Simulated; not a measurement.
# LaSb (Fm-3m): vibrational entropy S against temperature, fitted and tested on a withheld row

System: LaSb (Fm-3m), 1 La and 1 Sb in the cell. Cell as run: a = 4.563, b = 4.563, c = 4.563 Å, angles 60.0, 60.0, 60.0°, 2 atoms. From the study “LaSb (Fm-3m): phonons and vibrational spectra”.

Method: DFT PBEsol, scalar-relativistic, plane waves, PAW; PAW set soft_1. Settings shared by all rows: cutoff 420 eV, 12×12×12 k-mesh, 4×4×4 q-mesh, Methfessel-Paxton occupations, smearing width 0.2 eV, PAW set soft 1. The program's warnings: eigensolver not converged. Spin-orbit coupling is left out, which can matter for the heavy elements here. A phonon run warned that its eigensolver left some bands unconverged in a pass. These are harmonic frequencies at zero temperature: anharmonic shifts, linewidths and thermal expansion are left out.

Harmonic thermodynamic functions per atom, from the density of states. Interpolated from a 4×4×4 q mesh.

The table, with one value held back:

```tsv
temperature (K)	vibrational entropy S (J/mol-atom/K)
0	0.00
50	6.68
100	18.45
200	33.99
300	43.76
400	50.82
500	56.32
600	60.84
700	?
800	67.99
900	70.92
1000	73.54
```

**Question.** What vibrational entropy S should the row at temperature = 700 K hold? Fit a suitable law to the other rows.

**Law.** At high temperature the harmonic entropy is S = 3R [ln(T/θ₀) + 1] + b/T², with kθ₀ the geometric mean of ħω, so S − 3R ln T is a straight line in 1/T² (3R = 24.943 J/(mol K), T in K). Only rows from 300 K up are used. In symbols, S − 3R ln T = c0 + c1 (10⁴/T²), with vibrational entropy S in J/mol-atom/K.

**Fit.** Least squares on 7 rows: the means are 0.0399084 for 10⁴/T² and -98.6884 for S − 3R ln T; the sums about the means are Sxx = 0.00797109 and Sxy = 0.0198362. So c1 = Sxy/Sxx = 2.4885 and c0 = -98.6884 − c1 × 0.0399084 = -98.7877.

```tsv
temperature (K)	10⁴/T²	S − 3R ln T	computed	fit	computed − fit
300	0.11111	-98.5117	43.76	43.761	-0.001
400	0.0625	-98.6275	50.82	50.815	0.005
500	0.04	-98.6935	56.32	56.325	-0.005
600	0.027778	-98.7212	60.84	60.843	-0.003
800	0.015625	-98.7469	67.99	67.988	0.002
900	0.012346	-98.7549	70.92	70.918	0.002
1000	0.01	-98.7629	73.54	73.540	0.000
```

The intercept is 3R (1 − ln θ₀), so θ₀ = exp(1 − c0/3R) = 143 K, or 99.2 cm⁻¹.

**Prediction.** At temperature = 700 K, 10⁴/T² = 0.020408, the fit gives S − 3R ln T = -98.7369, so the law predicts 64.669 J/mol-atom/K. The computed value is 64.67 J/mol-atom/K, within one unit of its last digit of the prediction. The row lies between fitted rows, so this is an interpolation.

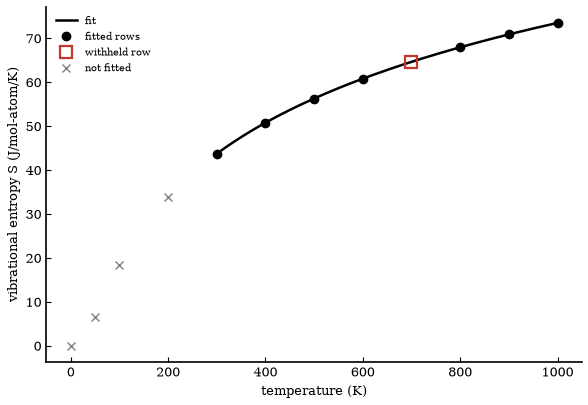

The rows, the fitted law and the withheld row.

Measured cost: 5.1 min on 4 threads of Intel Xeon Platinum 8488C (Sapphire Rapids), shared host (DFPT phonons, PBEsol, LaSb, 2 atoms, k-mesh 12×12×12, cutoff 420 eV, q-mesh 4×4×4).

[Logs are printed without paths, hosts, clocks, repeated set-up lines and the standing remarks that a program may print on its own settings, such as how far it seeks lower states.]

[Hosts, paths, dates, database ids (printed as entryN), source tags and the programs' standing remarks are cut or masked in the printed files.]
